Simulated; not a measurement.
## C2H7GeNO: molecular dynamics (part 1 of 2)

- system: C2H7GeNO
- method: RKS BLYP-d3bj/def2-SVP

The geometry comes from this level: PBE0-D4/def2-TZVP.

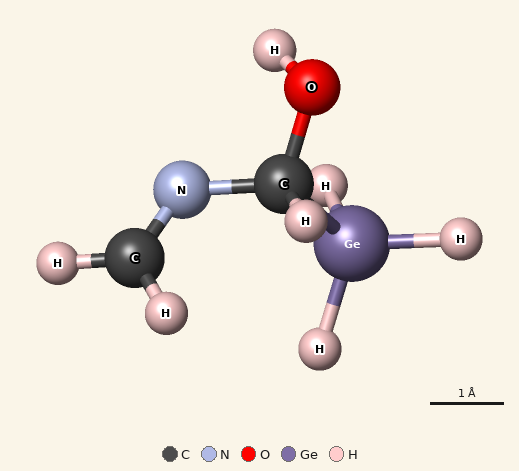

**Figure 1.** The starting structure (ball-and-stick view, seen at a tilt). Sticks mark near contacts.

### Input
```yaml
crystal:
  periodic: [false, false, false]
  atoms:
    - {symbol: C, position_ang: [-0.663233, 1.051555, 1.618396]}
    - {symbol: N, position_ang: [-0.972703, 0.515074, 0.521053]}
    - {symbol: C, position_ang: [-0.008091, 0.453229, -0.532447]}
    - {symbol: O, position_ang: [-0.628830, 0.647771, -1.778277]}
    - {symbol: Ge, position_ang: [0.873953, -1.342140, -0.469507]}
    - {symbol: H, position_ang: [0.314158, 1.512511, 1.810704]}
    - {symbol: H, position_ang: [-1.391180, 1.064040, 2.427604]}
    - {symbol: H, position_ang: [0.765882, 1.228491, -0.450552]}
    - {symbol: H, position_ang: [-1.480257, 0.198588, -1.733684]}
    - {symbol: H, position_ang: [-0.204534, -2.413802, -0.695153]}
    - {symbol: H, position_ang: [1.544015, -1.553903, 0.901215]}
    - {symbol: H, position_ang: [1.927823, -1.416615, -1.585352]}
basis:
  gaussian: {orbitals: def2-SVP}
hamiltonian: {xc: {name: BLYP}, dispersion: d3bj}
md: {timestep: 1 fs, n_steps: 30, ensemble: nvt_langevin, temperature: 700, initial_velocities: maxwell_boltzmann, friction: 0.01, seed: 735}
```

Run on 4 threads of Intel Xeon, 15 GiB of memory available, shared host.

Launched with:
```bash
dft run in.yaml --threads 4 --pin off --events-out ev --progress --plain --max-ram 10444MiB
```

### Output
```
Functional definition: BLYP
  name "BLYP"
  cite "Becke, Phys. Rev. A 38, 3098 (1988) doi:10.1103/PhysRevA.38.3098"
  cite "Lee, Yang & Parr, Phys. Rev. B 37, 785 (1988) doi:10.1103/PhysRevB.37.785"
  parameter beta = 0.0042
  parameter a = 0.04918
  parameter b = 0.132
  parameter c = 0.2533
  parameter d = 0.349
  exchange = b88_x(beta = beta)
  correlation = lyp_c(a = a, b = b, c = c, d = d)
1388 factors; their error is unknown
mean field evaluation 1: about -62220.8246 eV, gradient 6.5e1 eV
mean field evaluation 2: about -62194.0281 eV, gradient 1.3e2 eV
mean field evaluation 4: about -62229.4074 eV, gradient 1.5e1 eV
mean field evaluation 8: about -62229.9128 eV, gradient 2.6e-1 eV
mean field evaluation 16: about -62229.8328 eV, gradient 2.9e-3 eV
mean field -62229.83284747 eV, -2286.9041762488 hartree, gradient 3.4e-5 eV, S^2 0.000000; 0 other end points of the search recorded, 0 dependent functions left out
the calculation of the forces begins
reference -62229.83319913 eV, -2286.9041891721 hartree; 33, 33 occupied and 90, 90 virtual orbitals, 1388 factors
md step     0: t =     0.00 fs  T =   641.7 K  F+E_penalty+E_count = -62230.36962631 eV  E_kin = 0.995302 eV  (30 SCF iters)
these checks for a lower state are left out or cut short: starts, cluster_reference, orbital_swaps, neighbouring_geometries, increment
1388 factors; their error is unknown
mean field -62229.76692516 eV, -2286.9017536485 hartree, gradient 8.8e-6 eV, S^2 0.000000; 0 other end points of the search recorded, 0 dependent functions left out
the calculation of the forces begins
reference -62229.76727812 eV, -2286.9017666198 hartree; 33, 33 occupied and 90, 90 virtual orbitals, 1388 factors
md step     1: t =     1.00 fs  T =   608.2 K  F+E_penalty+E_count = -62230.30336360 eV  E_kin = 0.943429 eV  (32 SCF iters, 3 dispersion substeps)
[... from here on the SCF iterations and repeated set-up lines of each step are left out, up to the last step ...]
md step     2: t =     2.00 fs  T =   485.0 K  F+E_penalty+E_count = -62230.10470336 eV  E_kin = 0.752303 eV  (32 SCF iters, 3 dispersion substeps)
md step     3: t =     3.00 fs  T =   415.3 K  F+E_penalty+E_count = -62229.89113890 eV  E_kin = 0.644126 eV  (32 SCF iters, 3 dispersion substeps)
md step     4: t =     4.00 fs  T =   362.3 K  F+E_penalty+E_count = -62229.76785138 eV  E_kin = 0.561911 eV  (32 SCF iters, 3 dispersion substeps)
md step     5: t =     5.00 fs  T =   322.1 K  F+E_penalty+E_count = -62229.74398738 eV  E_kin = 0.499594 eV  (32 SCF iters, 3 dispersion substeps)
md step     6: t =     6.00 fs  T =   324.9 K  F+E_penalty+E_count = -62229.75687407 eV  E_kin = 0.503940 eV  (32 SCF iters, 3 dispersion substeps)
md step     7: t =     7.00 fs  T =   333.2 K  F+E_penalty+E_count = -62229.73766637 eV  E_kin = 0.516773 eV  (32 SCF iters, 3 dispersion substeps)
md step     8: t =     8.00 fs  T =   257.6 K  F+E_penalty+E_count = -62229.68633917 eV  E_kin = 0.399585 eV  (32 SCF iters, 3 dispersion substeps)
md step     9: t =     9.00 fs  T =   277.6 K  F+E_penalty+E_count = -62229.66915157 eV  E_kin = 0.430536 eV  (33 SCF iters, 3 dispersion substeps)
md step    10: t =    10.00 fs  T =   300.6 K  F+E_penalty+E_count = -62229.69398325 eV  E_kin = 0.466330 eV  (33 SCF iters, 3 dispersion substeps)
md step    11: t =    11.00 fs  T =   373.4 K  F+E_penalty+E_count = -62229.74637016 eV  E_kin = 0.579112 eV  (32 SCF iters, 3 dispersion substeps)
md step    12: t =    12.00 fs  T =   409.3 K  F+E_penalty+E_count = -62229.80353473 eV  E_kin = 0.634858 eV  (32 SCF iters, 3 dispersion substeps)
md step    13: t =    13.00 fs  T =   434.8 K  F+E_penalty+E_count = -62229.84797632 eV  E_kin = 0.674461 eV  (32 SCF iters, 3 dispersion substeps)
md step    14: t =    14.00 fs  T =   464.8 K  F+E_penalty+E_count = -62229.89825017 eV  E_kin = 0.720910 eV  (33 SCF iters, 3 dispersion substeps)
md step    15: t =    15.00 fs  T =   489.1 K  F+E_penalty+E_count = -62229.95298182 eV  E_kin = 0.758726 eV  (32 SCF iters, 3 dispersion substeps)
md step    16: t =    16.00 fs  T =   508.7 K  F+E_penalty+E_count = -62229.97542335 eV  E_kin = 0.788986 eV  (32 SCF iters, 3 dispersion substeps)
md step    17: t =    17.00 fs  T =   466.9 K  F+E_penalty+E_count = -62229.93598342 eV  E_kin = 0.724240 eV  (32 SCF iters, 3 dispersion substeps)
md step    18: t =    18.00 fs  T =   398.0 K  F+E_penalty+E_count = -62229.85659322 eV  E_kin = 0.617316 eV  (32 SCF iters, 3 dispersion substeps)
md step    19: t =    19.00 fs  T =   353.1 K  F+E_penalty+E_count = -62229.78408266 eV  E_kin = 0.547671 eV  (32 SCF iters, 3 dispersion substeps)
md step    20: t =    20.00 fs  T =   357.2 K  F+E_penalty+E_count = -62229.74847638 eV  E_kin = 0.554087 eV  (32 SCF iters, 3 dispersion substeps)
md step    21: t =    21.00 fs  T =   365.3 K  F+E_penalty+E_count = -62229.76964864 eV  E_kin = 0.566628 eV  (32 SCF iters, 3 dispersion substeps)
md step    22: t =    22.00 fs  T =   376.5 K  F+E_penalty+E_count = -62229.82182741 eV  E_kin = 0.584019 eV  (32 SCF iters, 3 dispersion substeps)
md step    23: t =    23.00 fs  T =   427.1 K  F+E_penalty+E_count = -62229.88378259 eV  E_kin = 0.662453 eV  (32 SCF iters, 3 dispersion substeps)
md step    24: t =    24.00 fs  T =   495.5 K  F+E_penalty+E_count = -62229.95054893 eV  E_kin = 0.768611 eV  (32 SCF iters, 3 dispersion substeps)
md step    25: t =    25.00 fs  T =   511.1 K  F+E_penalty+E_count = -62230.00076258 eV  E_kin = 0.792734 eV  (31 SCF iters, 3 dispersion substeps)
md step    26: t =    26.00 fs  T =   514.6 K  F+E_penalty+E_count = -62230.01878586 eV  E_kin = 0.798190 eV  (33 SCF iters, 3 dispersion substeps)
md step    27: t =    27.00 fs  T =   552.2 K  F+E_penalty+E_count = -62230.00237176 eV  E_kin = 0.856582 eV  (32 SCF iters, 3 dispersion substeps)
md step    28: t =    28.00 fs  T =   554.4 K  F+E_penalty+E_count = -62229.95325585 eV  E_kin = 0.859939 eV  (33 SCF iters, 3 dispersion substeps)
md step    29: t =    29.00 fs  T =   464.8 K  F+E_penalty+E_count = -62229.88746312 eV  E_kin = 0.720973 eV  (32 SCF iters, 3 dispersion substeps)
these checks for a lower state are left out or cut short: starts, cluster_reference, orbital_swaps, neighbouring_geometries, increment
1388 factors; their error is unknown
mean field -62229.32036917 eV, -2286.8853430185 hartree, gradient 1.2e-5 eV, S^2 0.000000; 0 other end points of the search recorded, 0 dependent functions left out
the calculation of the forces begins
reference -62229.32072629 eV, -2286.8853561427 hartree; 33, 33 occupied and 90, 90 virtual orbitals, 1388 factors
1388 factors; their error is unknown
mean field evaluation 256: about -62220.4024 eV, gradient 6.5e1 eV
mean field -62229.32036917 eV, -2286.8853430185 hartree, gradient 2.7e-5 eV, S^2 0.000000; 1 other end points of the search recorded, 0 dependent functions left out
the calculation of the forces begins
reference -62229.32072629 eV, -2286.8853561427 hartree; 33, 33 occupied and 90, 90 virtual orbitals, 1388 factors
md step    30: t =    30.00 fs  T =   408.5 K  F+E_penalty+E_count = -62229.84792969 eV  E_kin = 0.633675 eV  (31 SCF iters, 3 dispersion substeps)
```

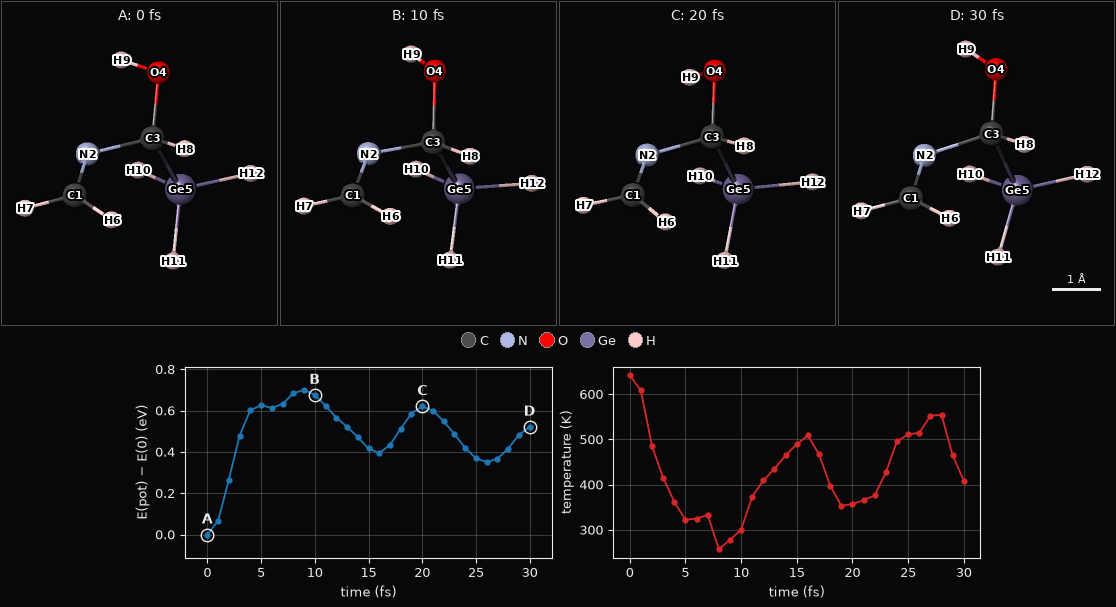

**Figure 2.** Frames of the molecular dynamics (ball-and-stick, seen at a tilt) above the curves, on which the letters mark them. The trajectory kept here has 31 frames over 30 fs. The temperature starts at 642 K, ranges from 258 to 642 K and averages 453 K over the second half. The potential energy ends 0.522 eV above its first value. After an unweighted best fit of the last frame on the first, the root-mean-square displacement is 0.15 Å, and H9 has moved furthest (0.27 Å).

```
Total energy: -62229.84828682 eV, -2286.9047436343 hartree
Atom 0 at    -0.510593     1.088438     1.722641 Å, force     0.653727    -0.277916    -2.445247 eV/Å
Atom 1 at    -0.884542     0.532059     0.597564 Å, force     1.087904     1.238253     0.265785 eV/Å
Atom 2 at     0.038116     0.563572    -0.568496 Å, force    -1.549982    -2.614650     1.320678 eV/Å
Atom 3 at    -0.623314     0.699663    -1.781986 Å, force    -0.496820     0.717701    -1.473032 eV/Å
Atom 4 at     0.827798    -1.410189    -0.416550 Å, force    -1.892336     0.340881    -0.076223 eV/Å
Atom 5 at     0.494204     1.634395     1.831168 Å, force    -0.912193    -0.414591     0.179444 eV/Å
Atom 6 at    -1.241391     1.037639     2.509926 Å, force    -0.289386     0.064264     1.118500 eV/Å
Atom 7 at     0.868236     1.282847    -0.514955 Å, force     0.162658     0.394205    -0.074758 eV/Å
Atom 8 at    -1.480113     0.213028    -1.962654 Å, force     1.104073     0.184638     1.159156 eV/Å
Atom 9 at    -0.386620    -2.545045    -0.529083 Å, force     1.006247     0.981323    -0.195435 eV/Å
Atom 10 at     1.277655    -1.501408     1.026571 Å, force     0.614246    -0.206215     0.556483 eV/Å
Atom 11 at     1.862241    -1.452912    -1.526345 Å, force     0.511862    -0.407894    -0.335351 eV/Å
Dipole moment:     0.073225     0.024288     0.116894 e Å
```

### Trajectory as extended XYZ (Å, eV, eV/Å), 17 of the 31 frames kept, from step=0 to step=30
```
12
Properties=species:S:1:pos:R:3:forces:R:3 step=0 time_fs=0.0 energy=-62230.36963 temperature=641.7
C    -0.6632    1.0516    1.6184    0.0369   0.3059   0.7379
N    -0.9727    0.5151    0.5211   -0.5252  -0.5830  -0.7548
C    -0.0081    0.4532   -0.5324   -0.1683  -0.0352  -0.0548
O    -0.6288    0.6478   -1.7783    0.4722   0.4334  -0.7534
Ge    0.8740   -1.3421   -0.4695    0.0954  -0.1310   0.0302
H     0.3142    1.5125    1.8107    0.5464   0.2751   0.1663
H    -1.3912    1.0640    2.4276   -0.3720   0.0485   0.5207
H     0.7659    1.2285   -0.4506    0.4680   0.3511   0.0432
H    -1.4803    0.1986   -1.7337   -0.6779  -0.3879   0.0691
H    -0.2045   -2.4138   -0.6952   -0.1759  -0.1823  -0.0549
H     1.5440   -1.5539    0.9012    0.1316  -0.0704   0.2539
H     1.9278   -1.4166   -1.5854    0.1687  -0.0240  -0.2034
12
Properties=species:S:1:pos:R:3:forces:R:3 step=2 time_fs=2.0 energy=-62230.10470 temperature=485.0
C    -0.6527    1.0451    1.6061   -0.1692   1.5031   3.2279
N    -0.9594    0.5230    0.5301   -0.6974  -1.5135  -2.3083
C     0.0115    0.4423   -0.5204   -0.2967   0.5246  -0.5821
O    -0.6442    0.6529   -1.7759   -0.4316  -0.1208  -0.6950
Ge    0.8690   -1.3417   -0.4700    1.6336   0.6025   0.5629
H     0.3264    1.5401    1.7645    0.2728   0.1115   0.3197
H    -1.4114    1.0850    2.4490    0.6056  -0.0082  -0.4556
H     0.8817    1.1912   -0.4197   -0.9283  -0.3084  -0.3182
H    -1.5309    0.1667   -1.8533    1.4475   0.5087   0.7481
H    -0.1418   -2.3672   -0.6803   -1.3222  -1.3484  -0.2898
H     1.5333   -1.5284    0.9466   -0.0690  -0.0091  -0.2303
H     1.9625   -1.4470   -1.5714   -0.0452   0.0580   0.0208
12
Properties=species:S:1:pos:R:3:forces:R:3 step=4 time_fs=4.0 energy=-62229.76785 temperature=362.3
C    -0.6490    1.0408    1.6042    0.4797   2.3895   4.1206
N    -0.9462    0.5300    0.5320   -0.7875  -2.0071  -2.8345
C     0.0325    0.4340   -0.5050   -0.8081   0.5069  -1.2092
O    -0.6622    0.6552   -1.7728    0.2043   0.1279  -0.6992
Ge    0.8655   -1.3420   -0.4698    2.1833   0.3658   0.6402
H     0.3455    1.5644    1.7367   -0.2662  -0.2012   0.4074
H    -1.4109    1.1032    2.4600    0.8035  -0.0799  -0.7160
H     0.9664    1.1382   -0.3959   -1.5302  -0.2568  -0.4988
H    -1.5303    0.1484   -1.9534    1.7000   0.4869   1.2980
H    -0.1322   -2.3733   -0.6773   -1.3997  -1.4545  -0.2899
H     1.5285   -1.4925    0.9799   -0.1983  -0.0294  -0.5289
H     2.0043   -1.4835   -1.5654   -0.3807   0.1518   0.3103
12
Properties=species:S:1:pos:R:3:forces:R:3 step=6 time_fs=6.0 energy=-62229.75687 temperature=324.9
C    -0.6510    1.0443    1.6152    0.9311   2.0845   2.6647
N    -0.9347    0.5297    0.5261   -0.6471  -1.6356  -1.5651
C     0.0550    0.4309   -0.4887   -1.8716  -0.0247  -1.9082
O    -0.6765    0.6577   -1.7677    1.8752   1.0952  -0.3446
Ge    0.8632   -1.3413   -0.4687    1.4336  -0.9941   0.3598
H     0.3470    1.5711    1.7308   -0.3342  -0.2351   0.4958
H    -1.3900    1.1188    2.4585    0.3301  -0.1102  -0.3659
H     0.9899    1.0816   -0.3952   -1.0955   0.3756  -0.4498
H    -1.4772    0.1409   -2.0183    0.5443  -0.3601   1.2721
H    -0.1765   -2.4325   -0.6919   -0.3483  -0.3419  -0.0510
H     1.5256   -1.4702    0.9857   -0.2310  -0.0842  -0.5204
H     2.0382   -1.5221   -1.5475   -0.5865   0.2307   0.4127
```

The run behind this (12 atoms in its input) took 29 s of wall time on 4 threads of Intel Xeon Platinum 8488C. The machine was shared with other jobs. The program was a development build.
